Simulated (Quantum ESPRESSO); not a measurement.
# How AlP absorbs and reflects light, part 3 of 3

Wanted: where AlP starts to absorb, how strongly, and its refractive index. The cell comes from an older database entry, whose edges can differ from later determinations, mostly by under a per cent.

Quantum ESPRESSO 7.5; DFT, PBE, plane waves with norm-conserving potentials (PseudoDojo), scalar-relativistic, independent-particle optical response without local fields and without the non-local commutator.

So far. Step 2 (Ground state): There is a gap, 1.69 eV on this mesh (points off the mesh can give less), so no carriers' term is needed.

The database entry behind the starting cell differs from later determinations by our own check (0.1 to 0.3 % short, probably kX units), so it need not match the best structure at ambient conditions.

## (5) Dielectric function

The spectrum is a sum over vertical transitions between filled and empty bands at the fixed density, so many empty bands are needed.

This step: DFT, PBE, plane waves with norm-conserving potentials (PseudoDojo), scalar-relativistic, independent-particle optical response without local fields and without the non-local commutator (Quantum ESPRESSO 7.5).

File epsilon.in:

```
&inputpp
  prefix = 'x'
  outdir = './tmp'
  calculation = 'eps'
/
&energy_grid
  smeartype = 'gauss'
  intersmear = 0.3
  wmin = 0.0
  wmax = 22
  nw = 500
/
```

Launch:

```
$ mpirun -n 4 epsilon.x -nk 4 -in epsilon.in
```

Log:

```text
[banner, memory and clock lines left out]

     Broadcasting variables...

     IMPORTANT: XC functional enforced from input :
     Exchange-correlation= PBE
                           (   1   4   3   4   0   0   0)
     Any further DFT definition will be discarded

     G-vector sticks info

     Fermi energy [eV] is:  5.08046
     The system is a dielectric...
     metallic system: redefining wmin =     0.000000

     Performing eps calculation...

     xx,yy,zz plasmon frequences [eV] are:    16.824513951   16.824513962   16.824513928
```

Elapsed: 1.4 s, on 4 MPI ranks of Arm Neoverse V2, shared host; peak memory 0.04 GiB.

This step gave:

```
electronic dielectric constant ε∞, mean over x, y and z (by symmetry where fewer were run) : 10.09
main peak of Im epsilon, first axis                                                        : 4.491 eV
centre of weight of the strongest loss peak in the window                                  : 18.64 eV
```

The Im ε, any direction has structure finer than the step of the table below, so its rows give means over 2 eV, whole bins alone (the curve runs from 0 to 22 eV). Peaks (eV: height): 4.5: 30.6.

Values under the direct gap are tails of Lorentzian lines. The Im ε, any direction by photon energy; means over each step:

| photon energy (eV) | Im ε, any direction |
| --- | --- |
| 2 | 0.453 |
| 4 | 16.2 |
| 6 | 12.8 |
| 8 | 4.26 |
| 10 | 1.76 |
| 12 | 0.767 |
| 14 | 0.449 |
| 16 | 0.308 |
| 18 | 0.171 |
| 20 | 0.111 |

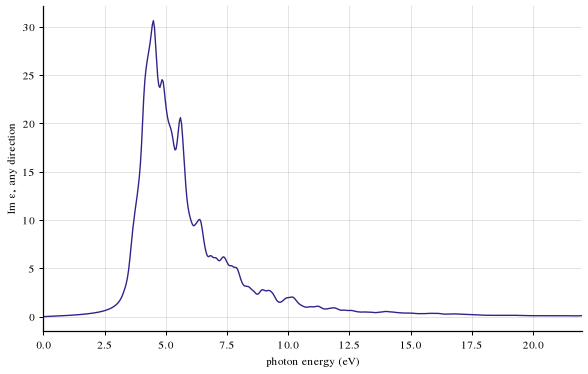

Im ε, any direction, plotted against photon energy.

The Re ε, any direction by photon energy:

| photon energy (eV) | Re ε, any direction |
| --- | --- |
| 0 | 10.1 |
| 2 | 12.0 |
| 4 | 25.2 |
| 6 | -7.90 |
| 8 | -5.45 |
| 10 | -2.45 |
| 12 | -1.59 |
| 14 | -0.695 |
| 16 | -0.319 |
| 18 | -0.0781 |
| 20 | 0.163 |
| 22 | 0.337 |

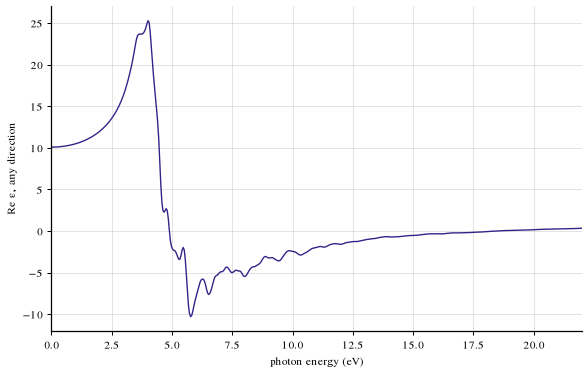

Re ε, any direction, plotted against photon energy.

The loss function −Im 1/ε at q → 0, any direction has structure finer than the step of the table below, so its rows give means over 2 eV, whole bins alone (the curve runs from 0 to 22 eV). Peaks (eV: height): 18.4: 7.39.

Values under the direct gap are tails of Lorentzian lines. Loss function −Im 1/ε at q → 0, any direction against energy loss; means over each step:

| energy loss (eV) | loss function −Im 1/ε at q → 0, any direction |
| --- | --- |
| 2 | 0.00262 |
| 4 | 0.0216 |
| 6 | 0.0635 |
| 8 | 0.111 |
| 10 | 0.163 |
| 12 | 0.270 |
| 14 | 0.633 |
| 16 | 1.58 |
| 18 | 4.94 |
| 20 | 3.13 |

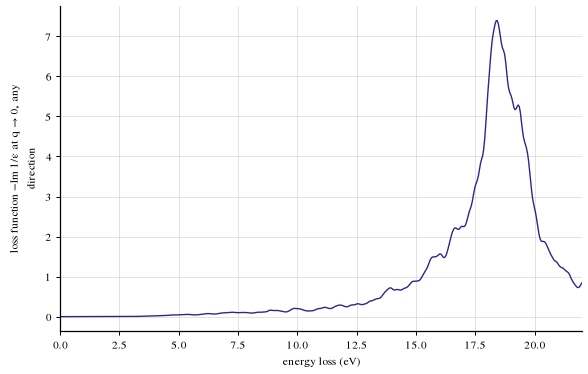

Loss function −Im 1/ε at q → 0, any direction against energy loss.

The reflectivity at normal incidence, any direction has structure finer than the step of the table below, so its rows give means over 2 eV, whole bins alone (the curve runs from 0 to 22 eV). Peaks (eV: height): 5.8: 65.9, 8.1: 66.3, 9.6: 68.6, 10.6: 69.6.

The reflectivity at normal incidence, any direction by photon energy; means over each step:

| photon energy (eV) | reflectivity at normal incidence, any direction (%) |
| --- | --- |
| 2 | 31.0 |
| 4 | 48.9 |
| 6 | 59.8 |
| 8 | 60.2 |
| 10 | 62.6 |
| 12 | 63.7 |
| 14 | 57.3 |
| 16 | 49.3 |
| 18 | 41.2 |
| 20 | 17.8 |

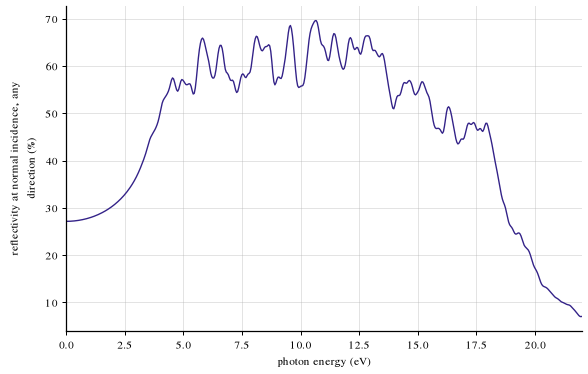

Reflectivity at normal incidence, any direction, plotted against photon energy.

Table of refractive index n and extinction k by photon energy:

| photon energy (eV) | n | k |
| --- | --- | --- |
| 0 | 3.18 | 0 |
| 2 | 3.46 | 0.0516 |
| 4 | 5.28 | 1.64 |
| 6 | 1.59 | 3.23 |
| 8 | 0.883 | 2.50 |
| 10 | 0.589 | 1.67 |
| 12 | 0.312 | 1.30 |
| 14 | 0.302 | 0.887 |
| 16 | 0.270 | 0.626 |
| 18 | 0.210 | 0.349 |
| 20 | 0.420 | 0.117 |
| 22 | 0.587 | 0.0901 |

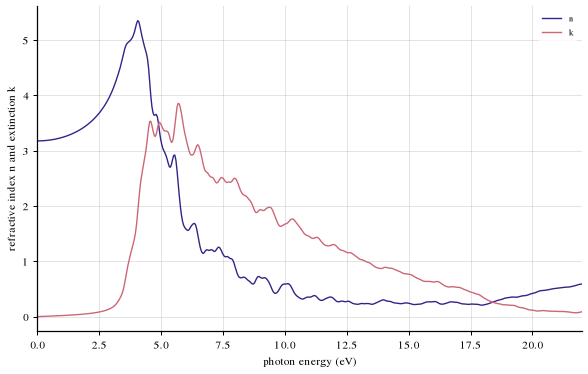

Refractive index n and extinction k against photon energy.

At chosen wavelengths:

| wavelength (nm) | n | k | R (%) | 1/α |
| --- | --- | --- | --- | --- |
| 1550 | 3.22 | 0.015 | 27.6 | 8.1 µm |
| 1064 | 3.26 | 0.023 | 28.2 | 3.6 µm |
| 633 | 3.45 | 0.050 | 30.3 | 1.0 µm |
| 405 | 4.12 | 0.177 | 37.2 | 182 nm |
| 365 | 4.59 | 0.385 | 41.5 | 75 nm |
| 308 | 5.32 | 1.744 | 50.5 | 14 nm |
| 248 | 3.17 | 3.470 | 56.9 | 5.7 nm |

Below the direct gap, k and the depth come from the tails of the Lorentzian lines, not from transitions.

Rows near the edge hang on the gap, which this functional as a rule makes too small, and phonon-assisted absorption is left out.

## (6) What came out

| Quantity | Value |
| --- | --- |
| electronic dielectric constant ε∞, mean over x, y and z (by symmetry where fewer were run) (independent particles) | 10.1 |
| main peak of Im epsilon, first axis | 4.49 eV |
| centre of weight of the strongest loss peak in the window, first axis | 18.6 eV |

What this shows: At this level (PBE, independent particles) AlP has ε∞ = 10.1 and n = 3.22 at 1550 nm, and Im ε peaks at 4.5 eV. Distinct maxima of Im ε, read by a parabola through the highest points, lie at 4.49 eV (31) and 5.60 eV (21). Excitons and phonon-assisted transitions are missing, and so are local fields; PBE gaps are as a rule too small, which pulls the onset down and ε∞ up. epsilon.x leaves out the commutator of the non-local potential, so its intensities are off, as a rule too high. The sum runs over mesh points, so small or evenly spaced maxima can still be ripples of the mesh.

[Machine, clock, banner and «Message from routine» lines are left out of the logs.]

[Logs are printed without paths, hosts, clocks, repeated set-up lines and the standing remarks that a program may print on its own settings, such as how far it seeks lower states.]

[Hosts, paths, dates, database ids (printed as entryN), source tags and the programs' standing remarks are cut or masked in the printed files.]
